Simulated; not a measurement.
# Band structure of TiO₂

A single layer of TiO₂ with a hexagonal cell, 1.9 Å from its lowest to its highest nuclei, with a = 2.989 Å in the plane. The bands below were calculated with the PBE functional (a plane-wave cutoff of 420 eV and 10 × 10 × 1 k-points). Zero is the top of the valence band.

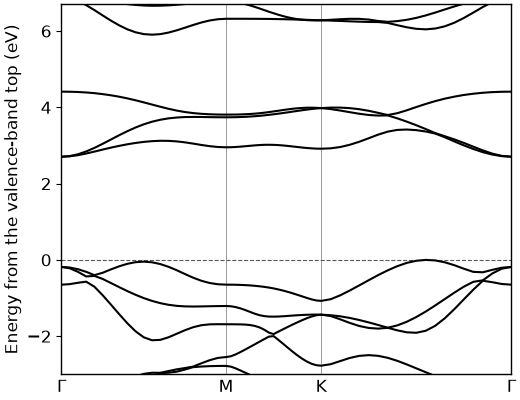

On the lines shown, the highest filled state is between Γ and K (about 45 % of the way from Γ), the lowest empty one at Γ. That makes an indirect gap of 2.71 eV. Vertical transitions start at 2.89 eV, at Γ. Gaps from PBE tend to fall short of measured ones, often by a third or more.

Run time: 2.4 s on 4 threads of Intel Xeon Platinum 8488C (Sapphire Rapids), shared host (SCF and bands, PBE, TiO2, 3 atoms, k-mesh 10×10×1, cutoff 420 eV).
